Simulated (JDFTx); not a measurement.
Fixed potential calculation, with input and output: Mo (part 1 of 2)

Mo (slab, 5 atoms in the cell), computed with Kohn-Sham DFT of a periodic cell, revPBE, PseudoDojo-SR-PBE-0.5-standard, no spin polarisation (JDFTx 1.7.0 (patched build)).

The structure derives from an entry of the Crystallography Open Database.

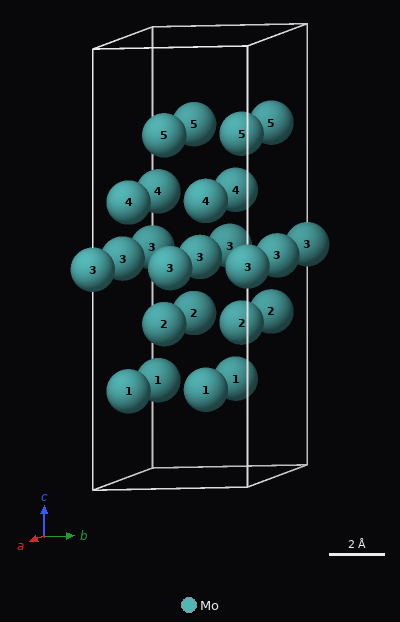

*The input geometry (spheres-only view of the 2 × 2 repeat of the cell, with the vacuum cut short, seen slightly off an axis; atoms are numbered from 1 in the order of the input). An atom can appear more than once, as a periodic image.*

**Input file**
```
lattice \
    5.3850397740    -2.6925198870     0.0000000000 \
    0.0000000000     4.6635812446     0.0000000000 \
    0.0000000000     0.0000000000    45.9333581238
coords-type Lattice
ion Mo     0.6666666667     0.3333333333     0.3085545345 0
ion Mo     0.3333333333     0.6666666667     0.4042772673 0
ion Mo     0.0000000000     0.0000000000     0.5000000000 1
ion Mo     0.6666666667     0.3333333333     0.5957227327 1
ion Mo     0.3333333333     0.6666666667     0.6914454655 1

ion-species pseudo/Mo.upf
elec-cutoff 36
elec-ex-corr gga-x-pbe-r gga-c-pbe
kpoint-folding 4 4 1
elec-smearing Fermi 0.0018374661
elec-n-bands 45
electronic-minimize nIterations 100 energyDiffThreshold 1e-06
coulomb-interaction Slab 001
coulomb-truncation-embed 0.000000 0.000000 0.500000
fluid LinearPCM
pcm-variant CANDLE
fluid-solvent CH3CN
fluid-cation Na+ 0.5
fluid-anion F- 0.5
target-mu -0.181528
initial-state neutral.$VAR
forces-output-coords Cartesian

dump-name charged.$VAR
dump End Ecomponents EigStats BandEigs Kpoints Forces ElecDensity Dtot KEdensity
```

Launch command:
```bash
jdftx -c 1 -i charged.in -o charged.out
```

**Output**
```
*************** JDFTx 1.7.0 (patched build) ***************

Input parsed successfully to the following command list (including defaults):
[... the input with its defaults ...]

---------- Setting up symmetries ----------

Found 24 point-group symmetries of the bravais lattice
Found 6 space-group symmetries with basis
Applied RMS atom displacement 2.78082e-10 bohrs to make symmetries exact.

---------- Initializing the Grid ----------
R =
[      5.38504     -2.69252            0  ]
[            0      4.66358            0  ]
[            0            0      45.9334  ]
unit cell volume = 1153.55
G =
[    1.16679   0.673644         -0  ]
[          0    1.34729          0  ]
[          0         -0   0.136789  ]
Minimum fftbox size, Smin = [  32  32  252  ]
Chosen fftbox size, S = [  32  32  252  ]

---------- Exchange Correlation functional ----------
Initialized LibXC exchange functional 'Revised PBE from Zhang & Yang'
Initialized LibXC correlation functional 'Perdew, Burke & Ernzerhof'

---------- Setting up pseudopotentials ----------
Width of ionic core gaussian charges (only for fluid interactions / plotting) set to 0.296192

Reading pseudopotential file 'pseudo/Mo.upf':
  'Mo' pseudopotential, 'PBE' functional
  Generated using ONCVPSP code by D. R. Hamann
  14 valence electrons, 4 orbitals, 6 projectors, 1001 radial grid points, with lMax = 2
    4S    l: 0   occupation:  2.0   eigenvalue: -2.364714
    4P    l: 1   occupation:  6.0   eigenvalue: -1.414320
    4D    l: 2   occupation:  5.0   eigenvalue: -0.137921
    5S    l: 0   occupation:  1.0   eigenvalue: -0.150182
  Core radius for overlap checks: 1.35 bohrs.

Initialized 1 species with 5 total atoms.

Folded 1 k-points by 4x4x1 to 16 k-points.

---------- Setting up k-points, bands, fillings ----------
Adding inversion symmetry to k-mesh for non-inversion-symmetric unit cell.
Reduced to 4 k-points under symmetry.
Computing the number of bands and number of electrons
Reading initial fillings from 'neutral.fillings'.
nElectrons:  70.000000   nBands: 45   nStates: 4

----- Setting up reduced wavefunction bases (one per k-point) -----
average nbasis = 11882.188 , ideal nbasis = 11901.026

---------- Setting up coulomb interaction ----------
Fluid mode embedding: using embedded box, but periodic Coulomb kernel.
(Fluid response is responsible for (approximate) separation between periodic images.)
Setting up double-sized grid for truncated Coulomb potentials:
R =
[      5.38504     -2.69252            0  ]
[            0      4.66358            0  ]
[            0            0      91.8667  ]
unit cell volume = 2307.1
G =
[    1.16679   0.673644         -0  ]
[          0    1.34729          0  ]
[          0         -0  0.0683946  ]
Chosen fftbox size, S = [  32  32  504  ]
Integer grid location selected as the embedding center:
   Grid: [  0  0  126  ]
   Lattice: [  0  0  0.5  ]
   Cartesian: [  0  0  22.9667  ]
Constructing Wigner-Seitz cell: 8 faces (6 quadrilaterals, 2 hexagons)
Range-separation parameter for embedded mesh potentials due to point charges: 0.538609 bohrs.

Initializing DFT-D2 calculator for fluid / solvation:
	Mo:  C6:  427.91 Eh-a0^6  R0: 3.097 a0

---------- Setting up ewald sum ----------
Optimum gaussian width for ewald sums = 4.031227 bohr.
Real space sum over 2205 unit cells with max indices [  10  10  2  ]
Reciprocal space sum over 5913 terms with max indices [  4  4  36  ]

---------- Allocating electronic variables ----------
Reading eigenvalues from 'neutral.eigenvals'.
Initializing wave functions:  reading from 'neutral.wfns'
----- createFluidSolver() ----- (Fluid-side solver setup)
   Initializing fluid molecule 'CH3CN'
     Initializing site 'center'
       Hard sphere radius: 2.11649 bohrs
       Positions in reference frame:
         [ +0.000000 +0.000000 +0.000000 ]
     Initializing site 'C1'
       Electron density: cuspless exponential with width 0.44 and norm 4.7128
       Charge density: gaussian nuclear width 0.535422 with net site charge 0.7128
       Polarizability: cuspless exponential with width 0.35 and norm 4.49
       Positions in reference frame:
         [ +0.000000 +0.000000 -2.450975 ]
     Initializing site 'C2'
       Electron density: cuspless exponential with width 0.39 and norm 3.4832
       Charge density: gaussian nuclear width 0.535422 with net site charge -0.5168
       Polarizability: cuspless exponential with width 0.39 and norm 7.18
       Positions in reference frame:
         [ +0.000000 +0.000000 +0.311805 ]
     Initializing site 'H'
       Electron density: cuspless exponential with width 0.28 and norm 0.7659
       Charge density: gaussian nuclear width 0.377945 with net site charge -0.2341
       Polarizability: cuspless exponential with width 0.37 and norm 4.33
       Positions in reference frame:
         [ +0.000000 +1.947047 -3.168120 ]
         [ +1.686192 -0.973524 -3.168120 ]
         [ -1.686192 -0.973524 -3.168120 ]
     Initializing site 'N'
       Electron density: cuspless exponential with width 0.37 and norm 5.5063
       Charge density: gaussian nuclear width 0.488179 with net site charge 0.5063
       Polarizability: cuspless exponential with width 0.35 and norm 5.85
       Positions in reference frame:
         [ +0.000000 +0.000000 +2.505777 ]
     Net charge: 0   dipole magnitude: 1.58545
     Initializing spherical shell mfKernel with radius 4.00622 Bohr
     deltaS corrections:
       site 'center': 0
       site 'C1': -3.23112
       site 'C2': -30.1398
       site 'H': -9.23538
       site 'N': -3.91197
   Initializing fluid molecule 'Na+'
     Initializing site 'Na'
       Electron density: proportional to exp(-r/0.19682)*erfc((r-0.71491)/0.41314) with norm 8.1383
       Charge density: gaussian nuclear width 0.365347 with net site charge -1
       Hard sphere radius: 1.86327 bohrs
       Positions in reference frame:
         [ +0.000000 +0.000000 +0.000000 ]
     Net charge: -1   dipole magnitude: 0
     Initializing gaussian mfKernel with width: 1.55004 Bohr
     deltaS corrections:
       site 'Na': -22.3555
   Initializing fluid molecule 'F-'
     Initializing site 'F'
       Electron density: proportional to exp(-r/0.38886)*erfc((r-0)/0.438782) with norm 8
       Charge density: gaussian nuclear width 0.374796 with net site charge 1
       Hard sphere radius: 2.39995 bohrs
       Positions in reference frame:
         [ +0.000000 +0.000000 +0.000000 ]
     Net charge: 1   dipole magnitude: 0
     Initializing gaussian mfKernel with width: 1.59012 Bohr
     deltaS corrections:
       site 'F': -9.04335

Correction to mu due to finite nuclear width = -0.0167247
   Cavity determined by nc: 0.00142 and sigma: 0.707107
   Nonlocal vdW cavity from gaussian model electron density with norm = 16 and sigma = 1.50589 bohr
   Charge asymmetry in cavity with sensitivity pCavity = -31 e-bohr/Eh
   Electrostatic cavity expanded by eta = 3.15 bohrs
   Weighted density cavitation model constrained by Nbulk: 0.001709 bohr^-3, Pvap: 11.7584 kPa, Rvdw: 4.00622 bohr and sigmaBulk: 1.88e-05 Eh/bohr^2 at T: 298 K.
   Weighted density dispersion model using vdW pair potentials with single solvent site with sqrtC6eff: 2.21 SI.
Reading fluid state from 'neutral.fluidState'

Shifting auxilliary hamiltonian by -0.011041 to set nElectrons=70.000000

-------- Electronic minimization -----------
	Linear fluid (dielectric constant: 38.8, screening length: 5.71417 Bohr) occupying 0.639381 of unit cell:	Completed after 12 iterations at
	FillingsUpdate:  mu: -0.181528000  nElectrons: 70.000000
ElecMinimize: Iter:   0  G: -329.412862989031169  |grad|_K:  8.561e-05  alpha:  1.000e+00
	Linear fluid (dielectric constant: 38.8, screening length: 5.71417 Bohr) occupying 0.645315 of unit cell:	Completed after 17 iterations at
	Linear fluid (dielectric constant: 38.8, screening length: 5.71417 Bohr) occupying 0.639383 of unit cell:	Completed after 16 iterations at
	FillingsUpdate:  mu: -0.181528000  nElectrons: 69.994848
	SubspaceRotationAdjust: set factor to 0.507
ElecMinimize: Iter:   1  G: -329.412897353763242  |grad|_K:  3.128e-05  alpha:  1.752e-03  linmin: -1.601e-01
	Linear fluid (dielectric constant: 38.8, screening length: 5.71417 Bohr) occupying 0.639386 of unit cell:	Completed after 11 iterations at
	Linear fluid (dielectric constant: 38.8, screening length: 5.71417 Bohr) occupying 0.639389 of unit cell:	Completed after 12 iterations at
	FillingsUpdate:  mu: -0.181528000  nElectrons: 69.990815
	SubspaceRotationAdjust: set factor to 0.261
ElecMinimize: Iter:   2  G: -329.412908438384363  |grad|_K:  2.886e-05  alpha:  4.241e-03  linmin:  2.523e-04
	Linear fluid (dielectric constant: 38.8, screening length: 5.71417 Bohr) occupying 0.639397 of unit cell:	Completed after 11 iterations at
	Linear fluid (dielectric constant: 38.8, screening length: 5.71417 Bohr) occupying 0.639408 of unit cell:	Completed after 12 iterations at
	FillingsUpdate:  mu: -0.181528000  nElectrons: 69.987970
	SubspaceRotationAdjust: set factor to 0.137
ElecMinimize: Iter:   3  G: -329.412925649084741  |grad|_K:  2.094e-05  alpha:  9.667e-03  linmin:  1.580e-04
	Linear fluid (dielectric constant: 38.8, screening length: 5.71417 Bohr) occupying 0.639422 of unit cell:	Completed after 11 iterations at
	Linear fluid (dielectric constant: 38.8, screening length: 5.71417 Bohr) occupying 0.639417 of unit cell:	Completed after 12 iterations at
	FillingsUpdate:  mu: -0.181528000  nElectrons: 69.989090
	SubspaceRotationAdjust: set factor to 0.0913
	SubspaceRotationAdjust: resetting CG because factor has changed by 0.0912553
	Linear fluid (dielectric constant: 38.8, screening length: 5.71417 Bohr) occupying 0.639417 of unit cell:	Completed after 0 iterations at
ElecMinimize: 	State modified externally: resetting search direction.
ElecMinimize: Iter:   4  G: -329.412931907710117  |grad|_K:  6.757e-06  alpha:  6.667e-03
	Linear fluid (dielectric constant: 38.8, screening length: 5.71417 Bohr) occupying 0.639419 of unit cell:	Completed after 9 iterations at
ElecMinimize: 	Predicted alpha/alphaT>3.000000, increasing alphaT to 2.000209e-02.
	Linear fluid (dielectric constant: 38.8, screening length: 5.71417 Bohr) occupying 0.639423 of unit cell:	Completed after 10 iterations at
ElecMinimize: 	Predicted alpha/alphaT>3.000000, increasing alphaT to 6.000626e-02.
	Linear fluid (dielectric constant: 38.8, screening length: 5.71417 Bohr) occupying 0.639434 of unit cell:	Completed after 11 iterations at
	Linear fluid (dielectric constant: 38.8, screening length: 5.71417 Bohr) occupying 0.639444 of unit cell:	Completed after 11 iterations at
	FillingsUpdate:  mu: -0.181528000  nElectrons: 69.990715
	SubspaceRotationAdjust: set factor to 0.035
ElecMinimize: Iter:   5  G: -329.412941471339707  |grad|_K:  8.416e-06  alpha:  9.762e-02  linmin: -3.193e-05
	Linear fluid (dielectric constant: 38.8, screening length: 5.71417 Bohr) occupying 0.639506 of unit cell:	Completed after 12 iterations at
	Linear fluid (dielectric constant: 38.8, screening length: 5.71417 Bohr) occupying 0.639473 of unit cell:	Completed after 11 iterations at
	FillingsUpdate:  mu: -0.181528000  nElectrons: 69.988018
	SubspaceRotationAdjust: set factor to 0.0232
ElecMinimize: Iter:   6  G: -329.412948423905277  |grad|_K:  3.623e-06  alpha:  4.564e-02  linmin: -3.035e-04
	Linear fluid (dielectric constant: 38.8, screening length: 5.71417 Bohr) occupying 0.639488 of unit cell:	Completed after 9 iterations at
ElecMinimize: 	Predicted alpha/alphaT>3.000000, increasing alphaT to 1.369164e-01.
	Linear fluid (dielectric constant: 38.8, screening length: 5.71417 Bohr) occupying 0.639518 of unit cell:	Completed after 10 iterations at
ElecMinimize: 	Predicted alpha/alphaT>3.000000, increasing alphaT to 4.107493e-01.
	Linear fluid (dielectric constant: 38.8, screening length: 5.71417 Bohr) occupying 0.639610 of unit cell:	Completed after 11 iterations at
	Linear fluid (dielectric constant: 38.8, screening length: 5.71417 Bohr) occupying 0.639705 of unit cell:	Completed after 12 iterations at
	FillingsUpdate:  mu: -0.181528000  nElectrons: 69.982361
	SubspaceRotationAdjust: set factor to 0.0185
ElecMinimize: Iter:   7  G: -329.412968086285673  |grad|_K:  4.795e-06  alpha:  6.974e-01  linmin: -6.642e-05
	Linear fluid (dielectric constant: 38.8, screening length: 5.71417 Bohr) occupying 0.640256 of unit cell:	Completed after 13 iterations at
```

Time and hardware: the JDFTx run behind this (5 atoms in its input) took 91 s (wall time) on one thread of Intel Xeon 6975P-C (Granite Rapids). The host was shared with other jobs.
